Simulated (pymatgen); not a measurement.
# Site occupancy in a powder pattern: Br for F in CsCdF₃

CsCdF₃ in the cubic space group Pm3̄m, a = 4.487 Å (computed by DFT). Kinematic patterns for Cu Kα radiation (1.5418 Å), with 10 %, 40 % and 50 % of the F atoms replaced at random by Br. Each pattern is scaled to its strongest line.

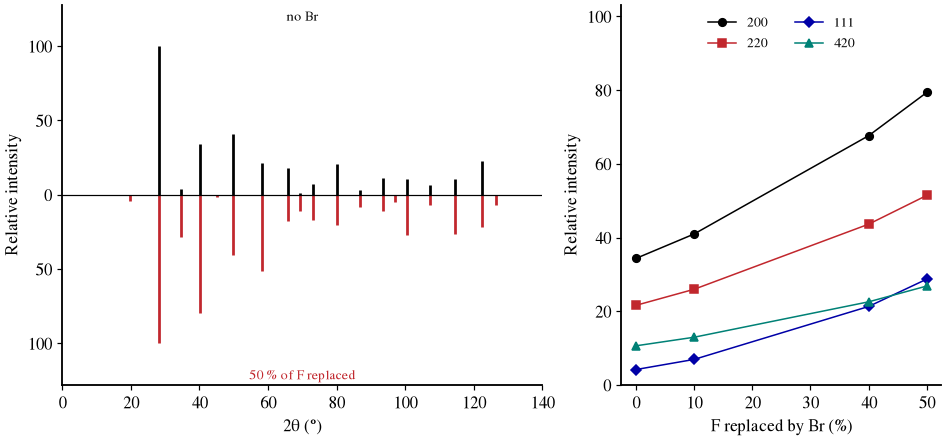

(200) at 40.20° changes most, from 34 % of the strongest line to 79 %. Br has 35 electrons, F 9, so the site scatters X-rays more strongly, and lines in which it adds to or cancels the other atoms grow or fade. The cell was kept fixed, so the lines stay where they are; in a real solid solution the lattice constants would change too and shift them.

Measured cost of the runs behind these results (pymatgen, X-ray powder pattern, CsCdF3): 4 runs, 1.9 to 2 s each, on 1 thread of Arm Neoverse N1, shared host.
